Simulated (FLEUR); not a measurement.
# CeCoSi: cost and accuracy of all numerical settings together, part 2 of 5

Two starts of CeCoSi are run at each rung of all numerical settings together. Which rung is enough?

FLEUR MaX-R8.1; PBE with U = 6 eV on Ce f; all-electron FLAPW, Dirac cores, scalar-relativistic bands.

So far, largest spin moment in the muffin-tin sphere (μB): step 2 (rung 1 (Kmax 2.86 1/bohr, mesh 4×4×2), start ferro ++++) 1.02.

### Step 3. Rung 1 (Kmax 2.86 1/bohr, mesh 4×4×2), start antiferro +-+-

The second start gives the energy difference between the two end states, the quantity that is followed up the ladder.

The seed on Co dies away in this run, so the pattern is judged on the other seeded atoms.

inp.xml reads:

```
<?xml version="1.0" encoding="UTF-8" standalone="no"?>
<fleurInput fleurInputVersion="0.39">
   <comment>
      CeCoSi
   </comment>
   <calculationSetup>
      <cutoffs Kmax="2.86" Gmax="8.6" GmaxXC="8.6" numbands="0"/>
      <scfLoop itmax="130" minDistance="0.0001" maxIterBroyd="15" imix="Anderson" alpha="0.05" precondParam="0.0" spinf="2.0" sdNocoIR="T"/>
      <coreElectrons ctail="T" frcor="F" kcrel="0" coretail_lmax="0"/>
      <xcFunctional name="pbe" relativisticCorrections="F"/>
      <magnetism jspins="2"/>
      <soc l_soc="F" theta="0.0" phi="0.0" spav="F"/>
      <expertModes spex="0" secvar="F"/>
      <geometryOptimization l_f="F" forcealpha="1.0" forcemix="BFGS" epsdisp="0.00001" epsforce="0.00001"/>
      <ldaU l_linMix="F" mixParam="0.05" spinf="1.0"/>
   </calculationSetup>
   <cell>
      <bzIntegration valenceElectrons="66.0" mode="hist" fermiSmearingEnergy="0.00293995">
         <kPointListSelection listName="default-1"/>
         <xi:include xmlns:xi="http://www.w3.org/2001/XInclude" href="kpts.xml"> </xi:include>
      </bzIntegration>
      <xi:include xmlns:xi="http://www.w3.org/2001/XInclude" href="sym.xml"> </xi:include>
      <bulkLattice scale="1.0">
         <bravaisMatrix>
            <row-1>    7.6048860703542154     0.0000000000000000     0.0000000000000000</row-1>
            <row-2>    0.0000000000000000     7.6048860703542154     0.0000000000000000</row-2>
            <row-3>    0.0000000000000000     0.0000000000000000    12.9322113441523481</row-3>
         </bravaisMatrix>
      </bulkLattice>
   </cell>
   <atomSpecies>
      <species name="Cerium (Ce1.000" element="Ce" atomicNumber="58">
         <mtSphere radius="2.8" gridPoints="925" logIncrement="0.014"/>
         <atomicCutoffs lmax="6" lnonsphr="4"/>
         <electronConfig flipSpins="F">
            <coreConfig>(1s1/2) (2s1/2) (2p1/2) (2p3/2) (3s1/2) (3p1/2) (3p3/2) (4s1/2) (3d3/2) (3d5/2) (4p1/2) (4p3/2) (4d3/2) (4d5/2)</coreConfig>
            <valenceConfig>(5s1/2) (5p1/2) (5p3/2) (6s1/2) (5d3/2) (5d5/2) (4f5/2) (4f7/2)</valenceConfig>
            <stateOccupation state="(5d3/2)" spinUp="0.2" spinDown="0.2"/>
            <stateOccupation state="(5d5/2)" spinUp="0.3" spinDown="0.3"/>
            <stateOccupation state="(4f5/2)" spinUp="0.4285714285714" spinDown="0.0"/>
            <stateOccupation state="(4f7/2)" spinUp="0.5714285714286" spinDown="0.0"/>
         </electronConfig>
         <energyParameters s="6" p="6" d="5" f="4"/>
         <ldaU l="3" U="6.0" J="0.0" l_amf="F"/>
         <lo type="SCLO" l="0" n="5" eDeriv="0"/>
         <lo type="SCLO" l="1" n="5" eDeriv="0"/>
      </species>
      <species name="Cerium (Ce-1.000" element="Ce" atomicNumber="58">
         <mtSphere radius="2.8" gridPoints="925" logIncrement="0.014"/>
         <atomicCutoffs lmax="6" lnonsphr="4"/>
         <electronConfig flipSpins="F">
            <coreConfig>(1s1/2) (2s1/2) (2p1/2) (2p3/2) (3s1/2) (3p1/2) (3p3/2) (4s1/2) (3d3/2) (3d5/2) (4p1/2) (4p3/2) (4d3/2) (4d5/2)</coreConfig>
            <valenceConfig>(5s1/2) (5p1/2) (5p3/2) (6s1/2) (5d3/2) (5d5/2) (4f5/2) (4f7/2)</valenceConfig>
            <stateOccupation state="(5d3/2)" spinUp="0.2" spinDown="0.2"/>
            <stateOccupation state="(5d5/2)" spinUp="0.3" spinDown="0.3"/>
            <stateOccupation state="(4f5/2)" spinUp="0.0" spinDown="0.4285714285714"/>
            <stateOccupation state="(4f7/2)" spinUp="0.0" spinDown="0.5714285714286"/>
         </electronConfig>
         <energyParameters s="6" p="6" d="5" f="4"/>
         <ldaU l="3" U="6.0" J="0.0" l_amf="F"/>
         <lo type="SCLO" l="0" n="5" eDeriv="0"/>
         <lo type="SCLO" l="1" n="5" eDeriv="0"/>
      </species>
      <species name="Cobalt (Co2.001" element="Co" atomicNumber="27">
         <mtSphere radius="2.59" gridPoints="857" logIncrement="0.014"/>
         <atomicCutoffs lmax="6" lnonsphr="4"/>
         <electronConfig flipSpins="F">
            <coreConfig>(1s1/2) (2s1/2) (2p1/2) (2p3/2)</coreConfig>
            <valenceConfig>(3s1/2) (3p1/2) (3p3/2) (4s1/2) (3d3/2) (3d5/2)</valenceConfig>
            <stateOccupation state="(3d3/2)" spinUp="1.5005" spinDown="1.2995"/>
            <stateOccupation state="(3d5/2)" spinUp="3.0" spinDown="1.2"/>
         </electronConfig>
         <energyParameters s="4" p="4" d="3" f="4"/>
         <lo type="SCLO" l="0" n="3" eDeriv="0"/>
         <lo type="SCLO" l="1" n="3" eDeriv="0"/>
      </species>
      <species name="Cobalt (Co-2.001" element="Co" atomicNumber="27">
         <mtSphere radius="2.59" gridPoints="857" logIncrement="0.014"/>
         <atomicCutoffs lmax="6" lnonsphr="4"/>
         <electronConfig flipSpins="F">
            <coreConfig>(1s1/2) (2s1/2) (2p1/2) (2p3/2)</coreConfig>
            <valenceConfig>(3s1/2) (3p1/2) (3p3/2) (4s1/2) (3d3/2) (3d5/2)</valenceConfig>
            <stateOccupation state="(3d3/2)" spinUp="1.2995" spinDown="1.5005"/>
            <stateOccupation state="(3d5/2)" spinUp="1.2" spinDown="3.0"/>
         </electronConfig>
         <energyParameters s="4" p="4" d="3" f="4"/>
         <lo type="SCLO" l="0" n="3" eDeriv="0"/>
         <lo type="SCLO" l="1" n="3" eDeriv="0"/>
      </species>
      <species name="Silicon (Si)" element="Si" atomicNumber="14">
         <mtSphere radius="1.69" gridPoints="559" logIncrement="0.02"/>
         <atomicCutoffs lmax="6" lnonsphr="4"/>
         <electronConfig flipSpins="F">
            <coreConfig>(1s1/2) (2s1/2) (2p1/2) (2p3/2)</coreConfig>
            <valenceConfig>(3s1/2) (3p1/2) (3p3/2)</valenceConfig>
            <stateOccupation state="(3p1/2)" spinUp="0.333333" spinDown="0.333333"/>
            <stateOccupation state="(3p3/2)" spinUp="0.666667" spinDown="0.666667"/>
         </electronConfig>
         <energyParameters s="3" p="3" d="3" f="4"/>
      </species>
   </atomSpecies>
   <atomGroups>
      <atomGroup species="Cerium (Ce1.000">
         <relPos label="                   1">.0000000000 1.000/2.000 .3167680400</relPos>
         <force calculate="T" relaxXYZ="TTT"/>
      </atomGroup>
      <atomGroup species="Cerium (Ce-1.000">
         <relPos label="                   2">1.000/2.000 .0000000000 -.3167680400</relPos>
         <force calculate="T" relaxXYZ="TTT"/>
      </atomGroup>
      <atomGroup species="Cobalt (Co2.001">
         <relPos label="                   3">.0000000000 .0000000000 .0000000000</relPos>
         <force calculate="T" relaxXYZ="TTT"/>
      </atomGroup>
      <atomGroup species="Cobalt (Co-2.001">
         <relPos label="                   4">1.000/2.000 1.000/2.000 .0000000000</relPos>
         <force calculate="T" relaxXYZ="TTT"/>
      </atomGroup>
      <atomGroup species="Silicon (Si)">
         <relPos label="                   5">.0000000000 1.000/2.000 -.1693653100</relPos>
         <force calculate="T" relaxXYZ="TTT"/>
      </atomGroup>
      <atomGroup species="Silicon (Si)">
         <relPos label="                   6">1.000/2.000 .0000000000 .1693653100</relPos>
         <force calculate="T" relaxXYZ="TTT"/>
      </atomGroup>
   </atomGroups>
   <output dos="F" band="F" slice="F">
      <bandDOS minEnergy="-.5*Htr" maxEnergy="0.5*Htr" sigma="0.015" storeEVData="T"/>
      <plotting iplot="0" polar="F">
         <plot TwoD="T" vec1="  1.0  0.0  0.0" vec2="  0.0  1.0  0.0" vec3="  0.0  0.0  1.0" zero="  0.0  0.0  0.0" file="plot"/>
      </plotting>
      <moessbauerParams electricFieldGradient="F" isomerShift="F" coreHyperfine="F" valenceHyperfine="F"/>
   </output>
</fleurInput>
```

crystal.txt reads:

```
CeCoSi
&input film=F cartesian=F /
4.02433240000  0.00000000000  0.00000000000
0.00000000000  4.02433240000  0.00000000000
0.00000000000  0.00000000000  6.84343153000
1.8897261246
1.0 1.0 1.0

6
58 0.00000000000  0.50000000000  0.31676804000 : 1.000
58 0.50000000000  0.00000000000  0.68323196000 : -1.000
27 0.00000000000  0.00000000000  0.00000000000 : 2.001
27 0.50000000000  0.50000000000  0.00000000000 : -2.001
14 0.00000000000  0.50000000000  0.83063469000
14 0.50000000000  0.00000000000  0.16936531000

&kpt div1=4 div2=4 div3=2 gamma=T /
```

Run with:

```bash
$ OMP_NUM_THREADS=1 inpgen -f crystal.txt > inpgen.log  # inp.xml is then edited as shown
$ OMP_NUM_THREADS=1 mpirun -n 8 fleur_MPI > fleur.log
```

Log:

```text
[banner, memory and clock lines left out]
Welcome to FLEUR        (www.flapw.de)
      MaX-Release 8.1          (www.max-centre.eu)

 ========== k-point set info ==========
 Selected k-point list: default-1
 k-point list type: mesh
 0 x 0 x 0
 Number of k points: 24

 [... set-up left out ...]
 Iteration:     1   Distance:      28.67562278 me/bohr^3
 Iteration:     2   Distance:      24.12136016 me/bohr^3
 Iteration:     3   Distance:      21.76845435 me/bohr^3
 Iteration:     4   Distance:      19.58205039 me/bohr^3
 Iteration:     5   Distance:      13.56454871 me/bohr^3
 Iteration:     6   Distance:       6.67162441 me/bohr^3
 Iteration:     7   Distance:       5.31083499 me/bohr^3
 Iteration:     8   Distance:       5.66947998 me/bohr^3
[... lines left out ...]
[... 30 iterations left out ...]
[... lines left out ...]
 Iteration:    45   Distance:       0.00030809 me/bohr^3
 Iteration:    46   Distance:       0.00022580 me/bohr^3
 Iteration:    47   Distance:       0.00021981 me/bohr^3
 Iteration:    48   Distance:       0.00018572 me/bohr^3
 Iteration:    49   Distance:       0.00013815 me/bohr^3
 Iteration:    50   Distance:       0.00009639 me/bohr^3

 ********************************************************************
 Run finished successfully
 Stop message:
   all done
 ********************************************************************

--- out.xml (last complete iteration) ---
<iteration numberForCurrentRun="   50" overallNumber="   50">
         [... left out ...]
         <bandgap value="0.0000002789" units="eV"/>
         <sumValenceSingleParticleEnergies value="-32.3452612888" units="Htr"/>
         <FermiEnergy value="0.3546532921" units="Htr"/>
         [... left out ...]
         <magneticMomentsInMTSpheres units="muBohr">
            <globalMagMoment atomType="1" vec="0.00000   0.00000   1.00332"/>
            <globalMagMoment atomType="2" vec="0.00000   0.00000  -1.00332"/>
            <globalMagMoment atomType="3" vec="0.00000   0.00000  -0.00001"/>
            <globalMagMoment atomType="4" vec="0.00000   0.00000   0.00002"/>
            <globalMagMoment atomType="5" vec="0.00000   0.00000   0.00193"/>
            <globalMagMoment atomType="6" vec="0.00000   0.00000  -0.00193"/>
         </magneticMomentsInMTSpheres>
         [... left out ...]
         <totalEnergy value="   -21097.8052205055" units="Htr">
            <sumOfEigenvalues value="   -12853.6176537847">
               <coreElectrons value="-12821.2723924960"/>
               <valenceElectrons value="-32.3452612888"/>
            </sumOfEigenvalues>
         [... left out ...]
            <freeEnergy value="-21097.8096786916"/>
            <extrapolationTo0K value="-21097.8074495985"/>
         </totalEnergy>
         [... left out ...]
         <ldaUDensityMatrixConvergence>
            <distance spin="1" distance="0.000000"/>
            <distance spin="2" distance="0.000000"/>
         </ldaUDensityMatrixConvergence>
         <densityConvergence units="me/bohr^3">
            <chargeDensity spin="1" distance="0.0000542329"/>
            <chargeDensity spin="2" distance="0.0000593259"/>
            <overallChargeDensity distance="0.0000602491"/>
            <spinDensity distance="0.0000963928"/>
         </densityConvergence>
[... rest left out ...]
```

Wall time 36 s (8 MPI ranks of Arm Neoverse V2, shared host); peak memory 0.58 GiB; 4.7 min of CPU time.

Spin moment in the muffin-tin sphere by atom:

```
atom  spin moment in the muffin-tin sphere (μB)
 Ce1                                       1.00
 Ce2                                      -1.00
 Co3                                       0.00
 Co4                                       0.00
 Si5                                       0.00
 Si6                                       0.00
```

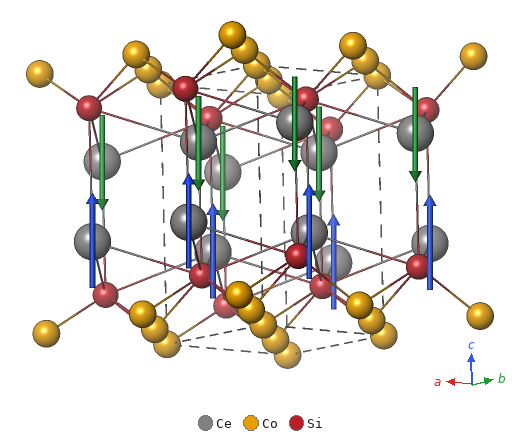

Spin moment in the muffin-tin sphere as arrows, the longest 1.00 μB. Up and down stand for the sign. Arrows give size and sign along the axis of quantisation, drawn up and down the page. The two directions have two colours. 2×2×1 cells are drawn. Some periodic images of atoms are drawn too.

This step gave:

* free energy: -574100.6481 eV
* program's band gap on this mesh (in a metal only a level spacing): 2.79e-7 eV
* magnetization: 0 μB
* final state: antiferromagnetic

This start lies +7.6 meV a seeded atom from the first; its largest moment is 1.00 μB.

### Step 4. Rung 2 (Kmax 3.52 1/bohr, mesh 4×4×4), start ferro ++++

The k list default-1 (kpts.xml, not shown) is a Γ-centred 4×4×4 mesh.

inp.xml reads:

```
<?xml version="1.0" encoding="UTF-8" standalone="no"?>
<fleurInput fleurInputVersion="0.39">
   <comment>
      CeCoSi
   </comment>
   <calculationSetup>
      <cutoffs Kmax="3.52" Gmax="10.6" GmaxXC="10.6" numbands="0"/>
      <scfLoop itmax="130" minDistance="0.0001" maxIterBroyd="15" imix="Anderson" alpha="0.05" precondParam="0.0" spinf="2.0" sdNocoIR="T"/>
      <coreElectrons ctail="T" frcor="F" kcrel="0" coretail_lmax="0"/>
      <xcFunctional name="pbe" relativisticCorrections="F"/>
      <magnetism jspins="2"/>
      <soc l_soc="F" theta="0.0" phi="0.0" spav="F"/>
      <expertModes spex="0" secvar="F"/>
      <geometryOptimization l_f="F" forcealpha="1.0" forcemix="BFGS" epsdisp="0.00001" epsforce="0.00001"/>
      <ldaU l_linMix="F" mixParam="0.05" spinf="1.0"/>
   </calculationSetup>
   <cell>
      <bzIntegration valenceElectrons="66.0" mode="hist" fermiSmearingEnergy="0.00293995">
         <kPointListSelection listName="default-1"/>
         <xi:include xmlns:xi="http://www.w3.org/2001/XInclude" href="kpts.xml"> </xi:include>
      </bzIntegration>
      <xi:include xmlns:xi="http://www.w3.org/2001/XInclude" href="sym.xml"> </xi:include>
      <bulkLattice scale="1.0">
         <bravaisMatrix>
            <row-1>    7.6048860703542154     0.0000000000000000     0.0000000000000000</row-1>
            <row-2>    0.0000000000000000     7.6048860703542154     0.0000000000000000</row-2>
            <row-3>    0.0000000000000000     0.0000000000000000    12.9322113441523481</row-3>
         </bravaisMatrix>
      </bulkLattice>
   </cell>
   <atomSpecies>
      <species name="Cerium (Ce1.000" element="Ce" atomicNumber="58">
         <mtSphere radius="2.8" gridPoints="925" logIncrement="0.014"/>
         <atomicCutoffs lmax="6" lnonsphr="6"/>
         <electronConfig flipSpins="F">
            <coreConfig>(1s1/2) (2s1/2) (2p1/2) (2p3/2) (3s1/2) (3p1/2) (3p3/2) (4s1/2) (3d3/2) (3d5/2) (4p1/2) (4p3/2) (4d3/2) (4d5/2)</coreConfig>
            <valenceConfig>(5s1/2) (5p1/2) (5p3/2) (6s1/2) (5d3/2) (5d5/2) (4f5/2) (4f7/2)</valenceConfig>
            <stateOccupation state="(5d3/2)" spinUp="0.2" spinDown="0.2"/>
            <stateOccupation state="(5d5/2)" spinUp="0.3" spinDown="0.3"/>
            <stateOccupation state="(4f5/2)" spinUp="0.4285714285714" spinDown="0.0"/>
            <stateOccupation state="(4f7/2)" spinUp="0.5714285714286" spinDown="0.0"/>
         </electronConfig>
         <energyParameters s="6" p="6" d="5" f="4"/>
         <ldaU l="3" U="6.0" J="0.0" l_amf="F"/>
         <lo type="SCLO" l="0" n="5" eDeriv="0"/>
         <lo type="SCLO" l="1" n="5" eDeriv="0"/>
      </species>
      <species name="Cobalt (Co2.001" element="Co" atomicNumber="27">
         <mtSphere radius="2.59" gridPoints="857" logIncrement="0.014"/>
         <atomicCutoffs lmax="6" lnonsphr="6"/>
         <electronConfig flipSpins="F">
            <coreConfig>(1s1/2) (2s1/2) (2p1/2) (2p3/2)</coreConfig>
            <valenceConfig>(3s1/2) (3p1/2) (3p3/2) (4s1/2) (3d3/2) (3d5/2)</valenceConfig>
            <stateOccupation state="(3d3/2)" spinUp="1.5005" spinDown="1.2995"/>
            <stateOccupation state="(3d5/2)" spinUp="3.0" spinDown="1.2"/>
         </electronConfig>
         <energyParameters s="4" p="4" d="3" f="4"/>
         <lo type="SCLO" l="0" n="3" eDeriv="0"/>
         <lo type="SCLO" l="1" n="3" eDeriv="0"/>
      </species>
      <species name="Silicon (Si)" element="Si" atomicNumber="14">
         <mtSphere radius="1.69" gridPoints="559" logIncrement="0.02"/>
         <atomicCutoffs lmax="6" lnonsphr="6"/>
         <electronConfig flipSpins="F">
            <coreConfig>(1s1/2) (2s1/2) (2p1/2) (2p3/2)</coreConfig>
            <valenceConfig>(3s1/2) (3p1/2) (3p3/2)</valenceConfig>
            <stateOccupation state="(3p1/2)" spinUp="0.333333" spinDown="0.333333"/>
            <stateOccupation state="(3p3/2)" spinUp="0.666667" spinDown="0.666667"/>
         </electronConfig>
         <energyParameters s="3" p="3" d="3" f="4"/>
      </species>
   </atomSpecies>
   <atomGroups>
      <atomGroup species="Cerium (Ce1.000">
         <relPos label="                   1">-1.000/4.000 1.000/4.000 .3167680400</relPos>
         <relPos label="                   2">1.000/4.000 -1.000/4.000 -.3167680400</relPos>
         <force calculate="T" relaxXYZ="TTT"/>
      </atomGroup>
      <atomGroup species="Cobalt (Co2.001">
         <relPos label="                   3">-1.000/4.000 -1.000/4.000 .0000000000</relPos>
         <relPos label="                   4">1.000/4.000 1.000/4.000 .0000000000</relPos>
         <force calculate="T" relaxXYZ="TTT"/>
      </atomGroup>
      <atomGroup species="Silicon (Si)">
         <relPos label="                   5">-1.000/4.000 1.000/4.000 -.1693653100</relPos>
         <relPos label="                   6">1.000/4.000 -1.000/4.000 .1693653100</relPos>
         <force calculate="T" relaxXYZ="TTT"/>
      </atomGroup>
   </atomGroups>
   <output dos="F" band="F" slice="F">
      <bandDOS minEnergy="-.5*Htr" maxEnergy="0.5*Htr" sigma="0.015" storeEVData="T"/>
      <plotting iplot="0" polar="F">
         <plot TwoD="T" vec1="  1.0  0.0  0.0" vec2="  0.0  1.0  0.0" vec3="  0.0  0.0  1.0" zero="  0.0  0.0  0.0" file="plot"/>
      </plotting>
      <moessbauerParams electricFieldGradient="F" isomerShift="F" coreHyperfine="F" valenceHyperfine="F"/>
   </output>
</fleurInput>
```

crystal.txt reads:

```
CeCoSi
&input film=F cartesian=F /
4.02433240000  0.00000000000  0.00000000000
0.00000000000  4.02433240000  0.00000000000
0.00000000000  0.00000000000  6.84343153000
1.8897261246
1.0 1.0 1.0

6
58 0.00000000000  0.50000000000  0.31676804000 : 1.000
58 0.50000000000  0.00000000000  0.68323196000 : 1.000
27 0.00000000000  0.00000000000  0.00000000000 : 2.001
27 0.50000000000  0.50000000000  0.00000000000 : 2.001
14 0.00000000000  0.50000000000  0.83063469000
14 0.50000000000  0.00000000000  0.16936531000

&kpt div1=4 div2=4 div3=4 gamma=T /
```

Log:

```text
[banner, memory and clock lines left out]
Welcome to FLEUR        (www.flapw.de)
      MaX-Release 8.1          (www.max-centre.eu)

 ========== k-point set info ==========
 Selected k-point list: default-1
 k-point list type: mesh
 0 x 0 x 0
 Number of k points: 24

 [... set-up left out ...]
 Iteration:     1   Distance:      28.16619225 me/bohr^3
 Iteration:     2   Distance:      22.91026686 me/bohr^3
 Iteration:     3   Distance:      21.46688832 me/bohr^3
 Iteration:     4   Distance:      17.76433435 me/bohr^3
 Iteration:     5   Distance:      18.87971069 me/bohr^3
[...]
[... left out ...]
            <freeEnergy value="-21097.8513762993"/>
            <extrapolationTo0K value="-21097.8500457104"/>
         </totalEnergy>
         [... left out ...]
         <ldaUDensityMatrixConvergence>
            <distance spin="1" distance="0.000000"/>
            <distance spin="2" distance="0.000000"/>
         </ldaUDensityMatrixConvergence>
         <densityConvergence units="me/bohr^3">
            <chargeDensity spin="1" distance="0.0000308973"/>
            <chargeDensity spin="2" distance="0.0000246885"/>
            <overallChargeDensity distance="0.0000462542"/>
            <spinDensity distance="0.0000314464"/>
         </densityConvergence>
      </iteration>
```

Elapsed: 35 s, on 8 MPI ranks; peak memory 0.51 GiB; 4.7 min of CPU time.

This step gave:

```yaml
free_energy: -574101.7828 eV
program_s_band_gap_on_this_mesh_in_a_metal_only_a_level_spacing: 0.002563 eV
magnetization: 2.726 μB
final_state: ferromagnetic
largest_moment: 1.002 μB
```

The largest moment moves by -0.02 μB from rung 1, at 4.5 times its CPU time.

[end of part 2 of 5]

[Logs and program files are shortened in this print: banners, set-up blocks, solver, clock and traceback lines can be left out without a mark of their own.]

[Logs are printed without paths, hosts, clocks, repeated set-up lines and the standing remarks that a program may print on its own settings, such as how far it seeks lower states.]

[Hosts, paths, dates, database ids (printed as entryN), source tags and the programs' standing remarks are cut or masked in the printed files.]

[Where a cell is said to come from a database of computed structures, the database is the Materials Project.]
